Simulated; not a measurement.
# The complex V_Ca-H in CaO (Fm-3m) at charge −1, part 2 of 2

How does the lattice of CaO (Fm-3m) respond to V_Ca-H at charge −1, and which states lie at the filling edge? The model is a cell of 54 host atoms with 1 Ca taken out and 1 H put in.

Plane-wave PAW DFT, r2SCAN; relaxation and single points of a defect supercell at fixed charge in a uniform background.

So far. Step 2 (Relaxing the atoms, r2SCAN): Neighbours of the added atoms: H54: O28 0.97, Ca47 2.68, Ca45 2.68 Å.

### Step 3. Single point on the relaxed structure

Level of this step: plane-wave PAW DFT, r2SCAN; single point of a charged defect supercell on the structure relaxed with r2SCAN; PAW set soft_1.

Defect states can disperse in a cell of this size, so the energy is taken again at a 2×2×2 shifted mesh, on the relaxed structure. This run also reports how far each state near the gap is spread, and the spin density at the nuclei.

The sampling is now a 2×2×2 shifted mesh.

Input file qm1_M2.point/input.yaml:

```yaml
crystal:
  checkpoint: "../qm1_M2.relax.run"
  host: checkpoint
total_charge: -1
basis:
  ecutwfc: 500
  xc_grid: 2
hamiltonian:
  xc: r2scan
  pseudopotentials: { kind: paw, paw: { folder: soft_1 } }
kpoints:
  mp_grid: { grid: [2, 2, 2], shift: [0.5, 0.5, 0.5] }
magnetization:
  spin_polarized: true
  initial_magnetization: 2
  spin_locking: { lock_magnetization: hard }
scf:
  occupations: { method: fermi_dirac, width: 0.01 }
  max_iter: 60
output:
  forces: true
  eigenvalues: true
  charged_corrections:
    epsilon: 3.85
    static_epsilon: 16.67
    defect_position: [0.666667, 0.666667, 0.333333]
  eigenstates: { localisation: true }
  populations: true
  efg: {}
  band_densities: [{ bands: [v1, v1] }, { bands: [c1, c1] }]
  write_density: true
  write_potential: true
  volumetric_format: npy
checkpoint:
  read: "../qm1_M2.relax.run"
  write: "../qm1_M2.point.run"
  compress: false
  write_wavefunctions: false
  write_every: 100000
```

Launch:

```sh
$ dft run input.yaml --threads 4 --pin off --max-ram 15073MiB --backend cpu --events-out ev --progress --plain --runs-dir out
```

Numbers of over 12 decimals in the logs are rounded to 6 here.

The program printed:

```text
[...]
crystal.checkpoint: the structure is that of <dir>, a `relax` run, at its step 5: its result, under r2scan at a charge of -1 e; 54 atoms read, 0 with a starting moment; crystal.structure_sha256 for this input is
[...]
Crystal: 54 atoms, lattice volume = 744.345 Å³
Basis set: ecut = 500 eV, 18883 PW (Γ), exchange–correlation on 150×150×150 points (8 copies of the dense FFT grid, shifted against one another)
Bands: 267, of which v1, the nominal top of the filled ones, is band 212 counted from 1 (211 counted from 0)
Symmetry: 1 space group operations
[...]
k-points: 4 of 8 (time reversal used)
[...]
Stability of the state it starts from, as read at its close in the collinear treatment: not read, because the mixer in use, unlike msr1, does not test its closes by its own steps (another_mixer); its run was given moments
Starting moments: Σ|m| = 2 μB on 54 of 54 sites; this step starts from the density that it was given
[...]
SCF iter   1: F=—  HF=-62816.479978 eV  |F-HF|=—  |Δ(HF+E_count)|=         —  Δρ=3.47e-3 (↑9.29e-4 ↓3.47e-3)  dr2=1.17e-1  dr2_τ=1.52e-3  dr2_m=2.20e-2  M=2.000 μB ∫|m|=2.017 μB  β_m=1.20  ethr=2.73e-5  ⟨swp⟩=13.0  Hψ=19791  notcnv=0  defer=32
[...]
spin=Collinear: Kerker preconditioning applied to the charge; magnetization (m = ρ↑ − ρ↓) channel mixes plain (no charge-response kernel on spin).
SCF iter   2: F=—  HF=-62816.486911 eV  |F-HF|=—  |Δ(HF+E_count)|=   6.93e-3  Δρ=2.03e-3 (↑1.20e-3 ↓2.03e-3)  dr2=1.18e-1  dr2_τ=2.90e-4  dr2_m=1.86e-3  M=2.000 μB ∫|m|=2.013 μB  β_m=1.20  ethr=2.73e-5  ⟨swp⟩=2.4  Hψ=3412  notcnv=0  defer=344  κ⁻¹=1.0e0(r=1)
[...]
SCF iter  21: F=-62816.488419 eV  HF=-62816.488419 eV  |F-HF|=7.54e-9  |Δ(HF+E_count)|=   1.14e-9  Δρ=9.01e-7 (↑6.56e-7 ↓9.01e-7)  dr2=2.02e-8  dr2_τ=1.42e-10  dr2_m=3.39e-10  M=2.000 μB ∫|m|=2.014 μB  ethr=8.51e-12  ⟨swp⟩=7.0  Hψ=9619  notcnv=0
SCF 1 converged in 21 iterations: F = -62816.488419 eV  dr2 = 2.02e-8
[...]
this state was not tested for a lower state beside it, because the mixer in use, unlike msr1, does not test its closes by its own steps (another_mixer; see scf.mixing.algorithm and scf.lower_state_search)
SCF converged after 21 iterations
Magnetization: 2.0000 μB (213.0000 up, 211.0000 down)
Absolute magnetization: 2.0174 μB (∫|ρ↑−ρ↓|, with the PAW one-centre terms)
[...]
Per-site moments (μB) at R_I (Å): [(0.011856, 0.925419), (0.046624, 0.990368), (0.017678, 0.988993), [... 51 left out ...]
Free energy (F): -62816.488419 eV
[...]
Internal energy: -62816.482805 eV  (E = F + TS)
E sigma→0 (E₀):  -62816.485612 eV
Entropy (-TS):   -0.005614 eV (-0.104 meV/atom)
Fermi energy:    9.386088 (↑ 11.814673, ↓ 6.983818) eV
[...]
--- Forces (eV/Å), atoms counted from 1 ---
  atom   1  Ca     0.04498069     0.04963273     0.05787016
  atom   2  O     -0.01314299    -0.01626511     0.03691977
  [... 10 atoms left out ...]
  atom  13  Ca    -0.06716661    -0.00177117    -0.02561868
  [... 1 atom left out ...]
  atom  15  Ca    -0.00925346     0.08890495     0.01490460
  [... 12 atoms left out ...]
  atom  28  O      0.00240833     0.00039098     0.01879009
  [... 3 atoms left out ...]
  atom  32  O     -0.01903270     0.07887487     0.02300039
  [... 1 atom left out ...]
  atom  34  O     -0.08153211     0.02291726    -0.00552533
  [... 2 atoms left out ...]
  atom  37  Ca    -0.00610747    -0.07250304    -0.01258941
  [... 6 atoms left out ...]
  atom  44  O      0.08817656    -0.01653486     0.01732893
  [... 1 atom left out ...]
  atom  46  O      0.02140049    -0.07684782    -0.00799686
  [... 3 atoms left out ...]
  atom  50  O     -0.00689374    -0.01881119    -0.07737031
  [... 3 atoms left out ...]
  atom  54  H      0.00066535    -0.00109801     0.01502299
  max |Σ_I F_I| component: 2.94e-2 eV/Å
--- PAW observables at the nuclei: V_zz in 10²¹ V/m², potentials from the cell's mean, atoms counted from 1 ---
  [... 24 lines on atoms farther from the defect left out ...]
  atom  13  Ca V_zz =    +0.968184   η = 0.3311   by run symmetry: allowed
            electrostatic potential = -2216.360224 V   contact ρ = 41613.827699 e/Å³   contact ρ_s (e/Å³): all electrons -0.066132, valence -0.044912
  [... 2 lines on atoms farther from the defect left out ...]
  atom  15  Ca V_zz =    +0.973045   η = 0.3471   by run symmetry: allowed
[...]
atom  28  O  V_zz =   +13.223704   η = 0.0046   by run symmetry: allowed
[...]
atom  32  O  V_zz =    +2.415313   η = 0.1670   by run symmetry: allowed
[...]
atom  34  O  V_zz =    +2.620925   η = 0.1288   by run symmetry: allowed
[...]
atom  37  Ca V_zz =    +0.973203   η = 0.3090   by run symmetry: allowed
[...]
atom  44  O  V_zz =    +2.461414   η = 0.1665   by run symmetry: allowed
[...]
atom  46  O  V_zz =    +2.556549   η = 0.1322   by run symmetry: allowed
[...]
atom  50  O  V_zz =    +0.845297   η = 0.3586   by run symmetry: allowed
[...]
atom  54  H  V_zz =    +4.094188   η = 0.0001   by run symmetry: allowed
[...]
--- Charged-cell corrections in eV (Makov–Payne, q = -1.000 e, ε = 3.850 of the electrons, 16.670 with the ions) ---
[...]
E_corr1          = +0.595995  (monopole, q²α_M/2εL)
  F Makov-Payne    = n/a  (the rows are of the electrons' constant alone; dft place-levels tells what screens the charge)
[...]
--- Band table (eV; the first three rows and the last of 8) ---
[...]
[... further k-points left out ...]
--- Löwdin populations: 54 sites ---
  site symbol       q [e]    m [muB]
     0     Ca      8.3323    -0.0004
     1      O      7.3424     0.0482
  [... 10 atoms left out ...]
    12     Ca      8.3298    -0.0009
  [... 1 atom left out ...]
    14     Ca      8.3298    -0.0010
  [... 12 atoms left out ...]
    27      O      7.0729     0.0003
  [... 3 atoms left out ...]
    31      O      7.3042     0.1321
  [... 1 atom left out ...]
    33      O      7.3000     0.1398
  [... 2 atoms left out ...]
    36     Ca      8.3299    -0.0008
  [... 6 atoms left out ...]
    43      O      7.3030     0.1343
  [... 1 atom left out ...]
    45      O      7.3014     0.1373
  [... 3 atoms left out ...]
    49      O      7.3362     0.0748
  [... 3 atoms left out ...]
    53      H      0.6338    -0.0015
  spilling = 0.020312 (of n_electrons = 424.000000)
--- Band densities, each state counted as filled ---
  window                                       electrons  max residual (eV)  cut levels
  bands: [v1, v1]                    1.000000 + 1.000000             4.0e-6           0
  bands: [c1, c1]                    1.000000 + 1.000000             1.2e-4           0
```

The job ended after 5.5 min (4 threads of Arm Neoverse V2, shared host; peak memory 5.3 GiB; 21 min of CPU time).

The column dr2 measures how far the density is from self-consistency, as an energy; F and HF (Harris–Foulkes) agree once it is small.

Under r2SCAN at a 2×2×2 shifted mesh the largest force component on this structure is 0.10 eV/Å, so it isn't at rest in these settings.

From eigenstates.tsv, first k-point; energies on the run's zero. The participation number counts the atoms that a state is spread over, of 54; bands count from 0.

| spin | band | energy (eV) | occupation | participation | largest share on | share |
| --- | --- | --- | --- | --- | --- | --- |
| down | 204 | 6.696 | 1.00 | 21.2 | O50 | 0.13 |
| down | 205 | 6.701 | 1.00 | 18.2 | O44 | 0.11 |
| down | 206 | 6.741 | 1.00 | 20.5 | O50 | 0.11 |
| down | 207 | 6.798 | 1.00 | 13.9 | O50 | 0.21 |
| down | 208 | 6.864 | 1.00 | 16.1 | O50 | 0.16 |
| down | 209 | 6.872 | 1.00 | 12.4 | O46 | 0.14 |
| down | 210 | 7.011 | 0.07 | 16.8 | O50 | 0.18 |
| down | 211 | 7.070 | 0.00 | 13.6 | O44 | 0.12 |
| down | 212 | 11.852 | 0.00 | 42.1 | Ca5 | 0.04 |
| down | 213 | 11.886 | 0.00 | 43.7 | Ca5 | 0.03 |
| down | 214 | 11.912 | 0.00 | 43.5 | Ca43 | 0.04 |
| up | 207 | 6.653 | 1.00 | 8.1 | O50 | 0.33 |
| up | 208 | 6.655 | 1.00 | 20.1 | O50 | 0.12 |
| up | 209 | 6.773 | 1.00 | 26.7 | O48 | 0.06 |
| up | 210 | 6.897 | 1.00 | 27.0 | O2 | 0.05 |
| up | 211 | 6.905 | 1.00 | 27.9 | O50 | 0.06 |
| up | 212 | 11.788 | 0.94 | 41.7 | Ca5 | 0.04 |
| up | 213 | 11.843 | 0.06 | 43.7 | Ca5 | 0.03 |
| up | 214 | 11.868 | 0.01 | 43.6 | Ca43 | 0.04 |
| up | 215 | 12.323 | 0.00 | 41.1 | Ca29 | 0.06 |
| up | 216 | 12.330 | 0.00 | 41.4 | Ca29 | 0.05 |
| up | 217 | 12.386 | 0.00 | 41.2 | Ca19 | 0.04 |

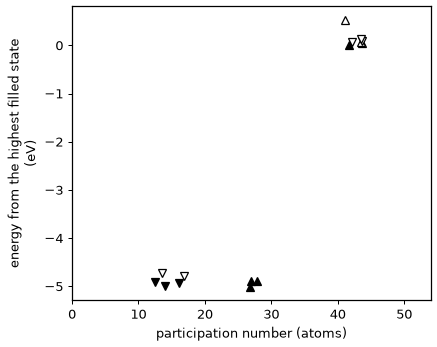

States next to the filling edge at the first k-point: energy against spread. Filled marks are occupied, open marks empty; triangles up and down are the spins.

Löwdin populations of the atoms near the centre, and their excess over far atoms of the same element, which can also hold differences between inequivalent host sites (the log counts sites from 0):

```
atom  distance from the centre (Å)  electrons  excess
 H54                          1.37      0.634       -
 O28                          2.34      7.073  -0.279
 O44                          2.56      7.303  -0.049
 O32                          2.56      7.304  -0.048
 O46                          2.56      7.301  -0.051
 O34                          2.57      7.300  -0.052
 O50                          2.57      7.336  -0.016
Ca13                          3.31      8.330  -0.004
```

The largest moments in the atoms' spheres: O34 0.13, O46 0.13, O44 0.12, O32 0.12, O6 0.07, O50 0.07 μB.

Contact couplings A = (2/3) μ0 ge μB gN μN ρs / (2S h), for each element's most abundant magnetic isotope:

```
atom  isotope  distance from the centre (Å)  contact spin density (e/Å³)  A (MHz)
 O34      17O                          2.57                        0.117     -5.2
 O46      17O                          2.56                        0.115     -5.2
 O44      17O                          2.56                        0.112     -5.0
 O32      17O                          2.56                        0.110     -4.9
  O6      17O                          7.14                       0.0617     -2.8
 O50      17O                          2.57                       0.0518     -2.3
Ca52     43Ca                          3.34                      -0.0820      1.8
Ca49     43Ca                          3.33                      -0.0819      1.8
 Ca9     43Ca                          3.33                      -0.0788      1.8
Ca21     43Ca                          3.34                      -0.0788      1.8
```

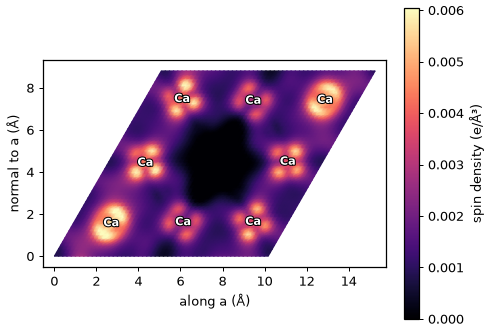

Spin density in the ac plane at fractional y = 0.667, through the centre, with atoms of Ca within 0.45 Å of it.

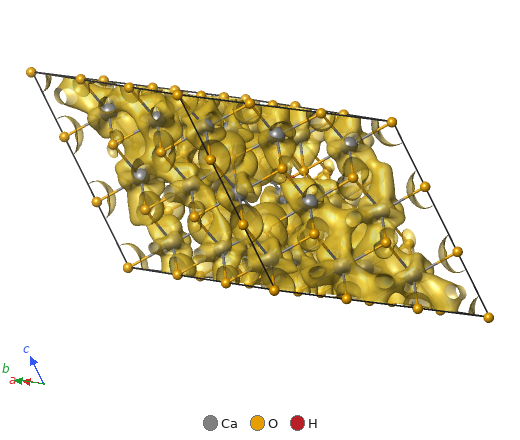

Surface of spin density = 0.0021 e/Å³, which holds about 70 % of the integral of its size. Bonds to atoms that aren't drawn are left out.

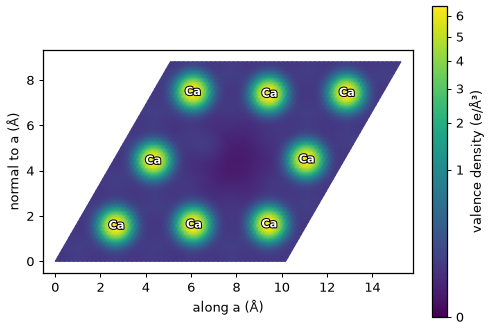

Valence density in the ac plane at fractional y = 0.667, through the centre, with atoms of Ca within 0.45 Å of it. It is the smooth field of the valence electrons, not physical close to the nuclei. The colour scale is stretched toward low values.

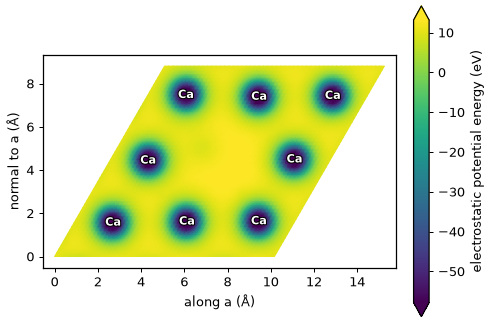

Electrostatic potential energy in the ac plane at fractional y = 0.667, through the centre, with atoms of Ca within 0.45 Å of it. With pseudopotentials it is smooth inside the atoms' cores, unlike the true potential.

From the caveats of place-levels on the r2SCAN run of this state at a 2×2×2 shifted mesh, each cut to its opening words:

- charge −1 (2 μB): it parts from the run at its places by a charge that spreads by about 3.5 Å along one vector (1.4 Å or more is wide), by its potential at epsilon 3.85, taken [...]
- charge −1 (2 μB): its alignment with the host at atomic sites is doubtful: the cell is too small to show whether the defect's potential has decayed: take a larger one
- charge −1 (2 μB): the host's ions (past the first shell or, of a walk that freed a part, those that it held) aren't shown at rest: they stand up to 0.088 Å off their sites, 0.63 [...]
- charge −1 (2 μB): its moments are held at its close (magnetization.spin_locking), by a field of 2.415 eV a Bohr magneton, and its energy and levels are of the state that this [...]
- charge −1 (2 μB): flagged: stability check not made

### Step 4. Summary of results

```
charge                                                                 : −1
total moment                                                           : 2.00 μB, locked in the input
energy over the lowest state of this charge, uncorrected               : 4.61 eV
energy gained in the first finished relaxation of this state as set up : 1.47 eV, from the start as set up
largest displacement from the places given at the start                : 0.17 Å
atoms nearest to the centre                                            : H 1.37, O 2.34, O 2.56, O 2.56, O 2.56, O 2.57, O 2.57 Å
states at the filling edge                                             : filled in part
largest moment in an atom's sphere                                     : 0.13 μB on O34; 3 others come within a tenth of that
```

**Reading.** At charge −1 the cell relaxes by 1.47 eV from its start (a figure that depends in part on that start) in its first finished relaxation; after the last one (r2SCAN) atoms stand up to 0.17 Å from the places given at the start. place-levels (r2SCAN) holds charge −1 at 0 μB (lowest) and 2 μB (4.62 eV over the lowest), and puts (0/−1) at 0.14 eV above the valence top, with a gap of 4.20 eV. Another run of this charge, with another spin or start, lies 4.61 eV lower under r2SCAN at a 2×2×2 shifted mesh, so this is not the ground state. The energy fell by 1.473 eV from the randomly displaced start; against the sites as typed, O50 ends farthest off, by 0.17 Å, once the mean shift is taken out. Under r2SCAN at a 2×2×2 shifted mesh, some levels at the filling edge are filled in part, under a smearing of 0.01 eV. Under r2SCAN the spin or a carrier reads as spread out; as far as it is, those hyperfine couplings shrink as the cell grows and aren't those of a centre alone. What this leaves open: r2SCAN makes the gap too small and tends to spread out bound carriers; force components of up to 0.10 eV/Å remain in a run at the final settings.

[Logs are printed without paths, hosts, clocks, repeated set-up lines and the standing remarks that a program may print on its own settings, such as how far it seeks lower states.]

[Hosts, paths, dates, database ids (printed as entryN), source tags and the programs' standing remarks are cut or masked in the printed files.]

[A defect's name tells the site on which it was built; relaxed atoms can leave that site.]

[For some hosts the program warned that the k-mesh of the response run may be too coarse for force constants and the static dielectric constant; such warnings are not shown here.]
